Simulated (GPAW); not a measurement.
# W: what the settings do to the optical spectrum, part 2 of 2

How far do the settings move the optical read-outs of W?

GPAW 26.7.0; DFT, PBE, plane-wave PAW (GPAW data sets), scalar-relativistic, RPA, optical limit.

So far. Step 5 (ALDA kernel): The conductivity's main peak above 1 eV hardly moves (5.245 to 5.244 eV), at about the same cost with the bands' step included (this step alone took 12 s, against 12 s). Step 6 (Broadening, 0.3 eV): The conductivity's main peak above 1 eV hardly moves (5.245 to 5.244 eV), at about the same cost with the bands' step included (this step alone took 12 s, against 12 s).

## 7. Local-field cutoff, 20 eV (continued)

The runs together. Im ε against photon energy; read off at these points:

```csv
photon energy (eV),base run,"local-field cutoff, 20 eV"
1.0,13.8,13.8
2.0,19.5,19.5
3.0,16.9,16.9
4.0,15.3,15.3
5.0,20.5,20.4
5.2,25.1,25.0
6.0,11.1,11.0
7.0,5.34,5.30
8.0,3.18,3.15
9.0,3.39,3.37
10.0,3.87,3.82
11.0,4.39,4.26
12.0,3.33,3.22
13.0,2.55,2.47
14.0,1.52,1.49
```

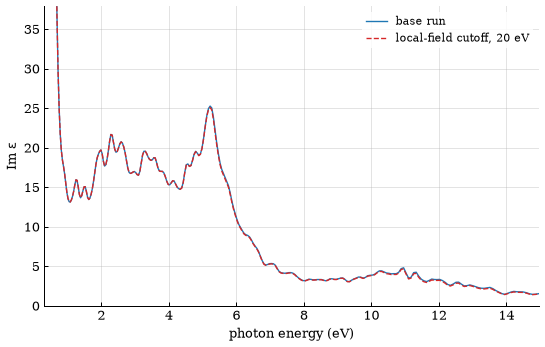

Im ε, plotted against photon energy.

The conductivity's main peak above 1 eV hardly moves (5.245 to 5.240 eV), at about the same cost with the bands' step included (this step alone took 11 s, against 12 s).

## 8. Coarser mesh, 10×10×10

The spectrum is a sum over the zone, so the mesh is the first thing to converge.

This step: DFT, PBE, plane-wave PAW (GPAW data sets), scalar-relativistic, bands at fixed density (GPAW 26.7.0).

Contents of nscf.py:

```python
from ase.dft.bandgap import bandgap
from gpaw import GPAW, FermiDirac

calc = GPAW('gs.gpw').fixed_density(kpts={'size': (10, 10, 10), 'gamma': True}, nbands=24, convergence={'bands': 18},
                                    occupations=FermiDirac(0.05), txt='nscf.txt')
print('gap (eV)', bandgap(calc, output=None)[0])
print('direct gap (eV)', bandgap(calc, direct=True, output=None)[0])
print('top band over the Fermi level (eV)', min(calc.get_eigenvalues(kpt=k)[17] for k in range(len(calc.get_ibz_k_points()))) - calc.get_fermi_level())
calc.write('full.gpw', mode='all')
```

Run with:

```sh
> OMP_NUM_THREADS=1 python nscf.py
```

Numbers of over 12 decimals in the logs are rounded to 6 here.

Log:

```text
Diagonalizing LCAO Hamiltonian
Converting LCAO to pw mode
convergence criteria:
- Maximum integral of absolute [eigenst]ate change: 4e-08 eV^2 / valence electron
maximum number of iterations: 150

SCF iterations
|iter     |      energy | eigst |  dens |
|iter:   1||             | +2.52 |       |
|iter:   2||             | +0.24 |       |
|iter:   3||             | -2.31 |       |
|iter:   4||             | -4.42 |       |
|iter:   5||             | -6.74 |       |
|iter:   6||             | -8.00c|       |
SCF steps: 6
  __  _  _
 | _ |_)|_||  |
 |__||  | ||/\| - 26.7.0

Versions:
  Python: 3.12.14
  ASE:    3.29.0
  Numpy:  2.5.5
  Scipy:  1.18.1
  Libxc:  7.0.0

Input parameters:
  mode=PW(ecut=400.0),
  convergence={'bands': 18},
  gpts=array([14, 14, 14]),
  kpts=MonkhorstPack(size=(10, 10, 10), gamma=True),
  maxiter=150,
  nbands=24,
  occupations=Occupations(name='fermi-dirac', width=0.05, fixmagmom=False),
  parallel={},
  xc=XC(name='PBE')

--- standard output ---
gap (eV) 0.0
direct gap (eV) 0.0
top band over the Fermi level (eV) 29.552365
```

Run time: 6.2 s. Hardware: 1 thread of Arm Neoverse V1, shared host; peak memory 0.13 GiB.

## 9. Dielectric function on the coarser mesh, 10×10×10

A change of the response mesh tests the sum over the zone.

This step: DFT, PBE, plane-wave PAW (GPAW data sets), scalar-relativistic, RPA, optical limit (GPAW 26.7.0).

Contents of df.py:

```python
from gpaw.response.df import DielectricFunction

df = DielectricFunction('full.gpw', frequencies={'type': 'nonlinear', 'domega0': 0.03, 'omega2': 8},
                        ecut=50,
                        eta=0.1,
                        nbands=18,
                        rate=0.05,
                        txt='df.txt')
for direction in ['x']:
    df.get_dielectric_function(xc='RPA', direction=direction, filename=f'df_{direction}.csv')
```

Run with:

```sh
> OMP_NUM_THREADS=1 python df.py
```

Log:

```text
Using integrator: PointIntegrator
NonLinearFrequencyDescriptor(from 0.000 to 113.258 eV, 551 points)
Nonperiodic BCs:  [False False False]
Using integrator: PointIntegrator
NonLinearFrequencyDescriptor(from 0.000 to 113.258 eV, 551 points)
Nonperiodic BCs:  [False False False]
Using integrator: PointIntegrator

Calculating chi0 body with:
    Ground state adapter containing:
    Number of spins: 1
    Number of kpoints: 1000
    Number of irreducible kpoints: 47
    Number of completely occupied states: 6
    Number of partially occupied states: 9

[...]
Integral kind: spectral function wings

Calculating drude chi0 with:
    Number of frequency points:551
    Plasma frequency decay rate: 0.05 eV

    Ground state adapter containing:
    Number of spins: 1
    Number of kpoints: 1000
    Number of irreducible kpoints: 47
    Number of completely occupied states: 6
    Number of partially occupied states: 9

Symmetries of q_c:
    Direct symmetries (Uq -> q): 48
    Indirect symmetries (TUq -> q): 0
In total 48 allowed symmetries.

47 groups of equivalent kpoints. 95.3% reduction.

Integral kind: intraband
Plasma frequency:
[[6.29+0.j 0.  +0.j 0.  -0.j]
 [0.  +0.j 6.29+0.j 0.  +0.j]
 [0.  -0.j 0.  -0.j 6.29+0.j]]
```

Elapsed: 3.3 s, on 1 thread; peak memory 0.18 GiB.

The sum runs over mesh points 0.28 Å⁻¹ apart with no interpolation, so peaks are partly noise of the mesh, and the Drude plasma energy, a sum over the Fermi surface, isn't converged.

The Im ε has structure finer than the step of the table below, so its rows give means over 1 eV, whole bins alone (the curve runs from 0.305 to 15.0 eV). Peaks (eV: height): base run 5.2: 25.3; dielectric function on the coarser mesh, 10×10×10 2.0: 29.7, 2.7: 16.6, 3.8: 34.1, 5.1: 30.8, 6.1: 17.0, 12.8: 5.54.

The runs together. Im ε against photon energy; means over each step:

| photon energy (eV) | base run | dielectric function on the coarser mesh, 10×10×10 |
| --- | --- | --- |
| 1 | 26.2 | 10.6 |
| 2 | 17.9 | 21.7 |
| 3 | 18.4 | 13.7 |
| 4 | 16.3 | 18.3 |
| 5 | 20.7 | 21.4 |
| 6 | 12.1 | 11.9 |
| 7 | 5.41 | 5.23 |
| 8 | 3.55 | 3.28 |
| 9 | 3.32 | 3.50 |
| 10 | 3.92 | 3.84 |
| 11 | 4.07 | 4.27 |
| 12 | 3.09 | 2.61 |
| 13 | 2.51 | 3.12 |
| 14 | 1.78 | 1.44 |

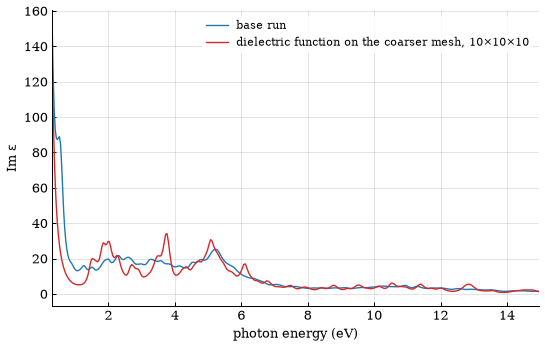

Im ε, plotted against photon energy.

## 10. Summary of results

```yaml
main_peak_of_the_optical_conductivity_above_1_ev_first_axis: 5.25 eV
```

**Reading.** The conductivity's main peak above 1 eV changes by under 1 % in “local-field cutoff, 20 eV”, “ALDA kernel” and “broadening, 0.3 eV”. The carriers' damping of 0.05 eV is typed, not computed; it shapes the response at the lowest energies. Spin-orbit coupling is left out although heavy atoms are present. The sum runs over mesh points, so small or evenly spaced maxima can still be ripples of the mesh. In this version of GPAW the matrix elements of the optical limit are incomplete, which can lower ε − 1 by up to a tenth where first-row anions or d states rule, and shift it by more in d metals. GPAW's carrier term has the form −ωp²/(ω + i·rate)², which damps like twice the rate and fails at low energy, so the curves leave the lowest energies out.

[Machine, clock and banner lines and Python warnings are left out of the logs.]

[Logs are printed without paths, hosts, clocks, repeated set-up lines and the standing remarks that a program may print on its own settings, such as how far it seeks lower states.]

[Hosts, paths, dates, database ids (printed as entryN), source tags and the programs' standing remarks are cut or masked in the printed files.]
